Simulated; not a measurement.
**Run report: SiH3Cl, geometry relaxation**

The run: geometry relaxation of SiH3Cl. Method and program: RKS PBE0-D4/def2-TZVP.

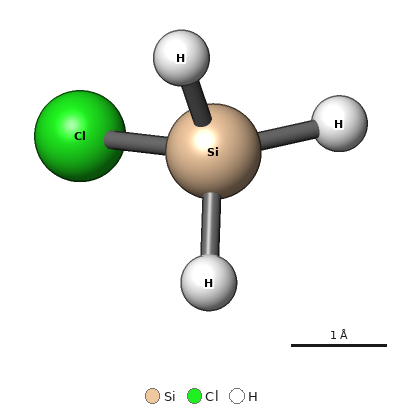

The starting structure (ball-and-stick view, seen at a tilt).

Input
```yaml
crystal:
  periodic: [false, false, false]
  atoms:
    - {symbol: Si, position_ang: [-0.089480, 0.136018, 0.920735]}
    - {symbol: Cl, position_ang: [0.187148, 0.460110, 2.935055]}
    - {symbol: H, position_ang: [1.199337, 0.398944, 0.240441]}
    - {symbol: H, position_ang: [-1.135770, 1.067317, 0.445360]}
    - {symbol: H, position_ang: [-0.503209, -1.272200, 0.736092]}
basis:
  gaussian: {orbitals: def2-TZVP}
hamiltonian: {xc: pbe0, dispersion: d4}
relax: {f_tol: 0.005, max_steps: 200}
```

Launch command:
```bash
dft run in.yaml --threads 4 --pin off --events-out ev --progress --plain --max-ram 9574MiB
```

Log
```
Functional definition: PBE0
  name "PBE0"
  cite "Adamo & Barone, J. Chem. Phys. 110, 6158 (1999) doi:10.1063/1.478522"
  cite "Perdew, Burke & Ernzerhof, Phys. Rev. Lett. 77, 3865 (1996) doi:10.1103/PhysRevLett.77.3865"
  parent pbe
  parameter a = 0.25
  parameter kappa = 0.804
  parameter beta = 0.06672455060314922
  exchange = (1 - a)*pbe_x(kappa = kappa, mu = beta*pi^2/3) + a*exact_x
  correlation = pbe_c(beta = beta)
668 factors; their error is unknown
mean field evaluation 1: about -20442.9749 eV, gradient 1.0e1 eV
mean field evaluation 2: about -20443.1864 eV, gradient 6.4e0 eV
mean field evaluation 4: about -20443.2625 eV, gradient 1.4e-1 eV
mean field evaluation 8: about -20443.3330 eV, gradient 2.0e-2 eV
mean field -20443.33298175 eV, -751.2786300904 hartree, gradient 2.0e-5 eV, S^2 0.000000; 0 other end points of the search recorded, 0 dependent functions left out
the calculation of the forces begins
reference -20443.33300820 eV, -751.2786310625 hartree; 17, 17 occupied and 75, 75 virtual orbitals, 668 factors
relax step   1: F+E_penalty+E_count = -20443.39530179 eV  Δ(F+E_penalty+E_count) = +0.000e0 eV  max|allowed force component| = 1.780e-1 eV/Å  Δτ_max = 0.0000 Å  (22 SCF iters, accepted)
these checks for a lower state are left out or cut short: starts, cluster_reference, orbital_swaps, neighbouring_geometries, increment
668 factors; their error is unknown
mean field evaluation 16: about -20443.2635 eV, gradient 6.9e-4 eV
mean field -20443.33399893 eV, -751.2786674713 hartree, gradient 4.6e-5 eV, S^2 0.000000; 0 other end points of the search recorded, 0 dependent functions left out
the calculation of the forces begins
reference -20443.33402534 eV, -751.2786684416 hartree; 17, 17 occupied and 75, 75 virtual orbitals, 668 factors
relax step   2: F+E_penalty+E_count = -20443.39629219 eV  Δ(F+E_penalty+E_count) = -9.904e-4 eV  max|allowed force component| = 5.043e-2 eV/Å  Δτ_max = 0.0129 Å  (24 SCF iters, accepted)
these checks for a lower state are left out or cut short: starts, cluster_reference, orbital_swaps, neighbouring_geometries, increment
668 factors; their error is unknown
mean field -20443.33413174 eV, -751.2786723517 hartree, gradient 4.5e-5 eV, S^2 0.000000; 0 other end points of the search recorded, 0 dependent functions left out
the calculation of the forces begins
reference -20443.33415814 eV, -751.2786733220 hartree; 17, 17 occupied and 75, 75 virtual orbitals, 668 factors
relax step   3: F+E_penalty+E_count = -20443.39646245 eV  Δ(F+E_penalty+E_count) = -1.703e-4 eV  max|allowed force component| = 4.299e-2 eV/Å  Δτ_max = 0.0067 Å  (25 SCF iters, accepted)
these checks for a lower state are left out or cut short: starts, cluster_reference, orbital_swaps, neighbouring_geometries, increment
668 factors; their error is unknown
mean field -20443.33419724 eV, -751.2786747589 hartree, gradient 4.7e-5 eV, S^2 0.000000; 0 other end points of the search recorded, 0 dependent functions left out
the calculation of the forces begins
reference -20443.33422365 eV, -751.2786757295 hartree; 17, 17 occupied and 75, 75 virtual orbitals, 668 factors
relax step   4: F+E_penalty+E_count = -20443.39651439 eV  Δ(F+E_penalty+E_count) = -5.194e-5 eV  max|allowed force component| = 2.029e-3 eV/Å  Δτ_max = 0.0020 Å  (17 SCF iters, accepted)
668 factors; their error is unknown
mean field evaluation 32: about -20443.1905 eV, gradient 6.3e0 eV
```

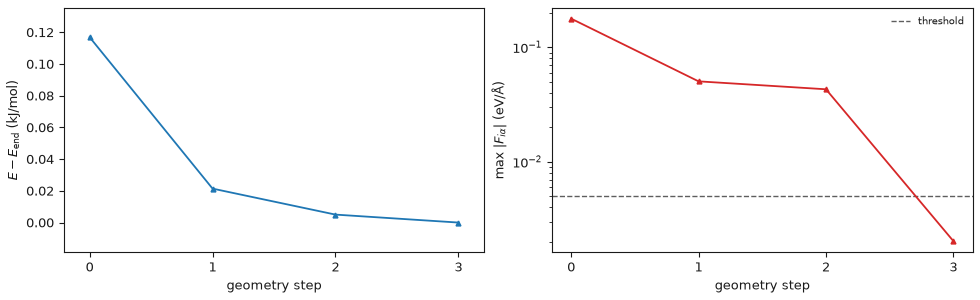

Progress of the relaxation, step by step (the first geometry is step 0 here and step 1 in the log). Over 3 geometry steps the energy falls by 0.12 kJ/mol. Largest force component: 0.18 eV/Å at the start, 0.002 eV/Å at the end. The atom that moves furthest after the best rigid fit is Si1 (0.010 Å). By element the largest moves are Si 0.010 Å, H 0.007 Å, Cl 0.005 Å. Among the contacts that change: Si1–Cl2 2.059 → 2.054 Å. (Atoms are counted from 1 in the order of the input.)

```
mean field -20443.33419724 eV, -751.2786747589 hartree, gradient 4.7e-5 eV, S^2 0.000000; 1 other end points of the search recorded, 0 dependent functions left out
the calculation of the forces begins
reference -20443.33422365 eV, -751.2786757295 hartree; 17, 17 occupied and 75, 75 virtual orbitals, 668 factors
Total energy: -20443.39654080 eV, -751.2809658426 hartree
Atom 0 at    -0.085415     0.137847     0.929862 Å, force     0.002029     0.000350    -0.000059 eV/Å
Atom 1 at     0.185814     0.460585     2.939636 Å, force    -0.000151    -0.000028    -0.000061 eV/Å
Atom 2 at     1.195879     0.397632     0.234551 Å, force    -0.000349    -0.000018     0.000280 eV/Å
Atom 3 at    -1.133959     1.062552     0.442139 Å, force    -0.000976     0.000573    -0.000183 eV/Å
Atom 4 at    -0.504294    -1.268428     0.731494 Å, force    -0.000553    -0.000877     0.000023 eV/Å
Dipole moment:    -0.034691    -0.041215    -0.256595 e Å
```

Trajectory as extended XYZ (Å, eV, eV/Å), 4 frames, from step=1 to step=4
```
5
Properties=species:S:1:pos:R:3:forces:R:3 step=1 energy=-20443.39530
Si   -0.0895    0.1360    0.9207    0.0837   0.0381   0.1780
Cl    0.1871    0.4601    2.9351   -0.0193  -0.0109  -0.0588
H     1.1993    0.3989    0.2404   -0.0255  -0.0095  -0.0394
H    -1.1358    1.0673    0.4454   -0.0191  -0.0079  -0.0398
H    -0.5032   -1.2722    0.7361   -0.0198  -0.0099  -0.0401
5
Properties=species:S:1:pos:R:3:forces:R:3 step=2 energy=-20443.39629
Si   -0.0842    0.1383    0.9323   -0.0007   0.0011   0.0041
Cl    0.1851    0.4612    2.9444   -0.0014  -0.0074  -0.0504
H     1.1942    0.3968    0.2310    0.0087   0.0043   0.0203
H    -1.1327    1.0603    0.4407   -0.0077   0.0150   0.0107
H    -0.5043   -1.2665    0.7293    0.0010  -0.0130   0.0153
5
Properties=species:S:1:pos:R:3:forces:R:3 step=3 energy=-20443.39646
Si   -0.0853    0.1379    0.9302   -0.0027  -0.0052  -0.0349
Cl    0.1854    0.4603    2.9377    0.0063   0.0070   0.0430
H     1.1960    0.3977    0.2349   -0.0005  -0.0004  -0.0018
H    -1.1339    1.0626    0.4428   -0.0022   0.0013  -0.0035
H    -0.5043   -1.2683    0.7321   -0.0009  -0.0027  -0.0028
5
Properties=species:S:1:pos:R:3:forces:R:3 step=4 energy=-20443.39651
Si   -0.0854    0.1378    0.9299    0.0020   0.0003  -0.0001
Cl    0.1858    0.4606    2.9396   -0.0002   0.0000  -0.0001
H     1.1959    0.3976    0.2346   -0.0003   0.0000   0.0003
H    -1.1340    1.0626    0.4421   -0.0010   0.0006  -0.0002
H    -0.5043   -1.2684    0.7315   -0.0006  -0.0009   0.0000
```

Summary

| quantity | value |
| --- | --- |
| outcome | converged |
| total energy | −20443.3965 eV |
| mean-field energy | −20443.3342 eV |
| dispersion energy | −0.0623 eV |
| SCF solution under orbital rotations | stable |
| largest force (length of the vector) at the end | 0.002 eV/Å |
| dipole moment | 1.26 D |
| hardware | 4 threads of AMD EPYC, 31 GiB of memory available, shared host |
| wall time | 1.1 s (CPU time 3.4 s) |
| peak memory | 0.45 GiB |
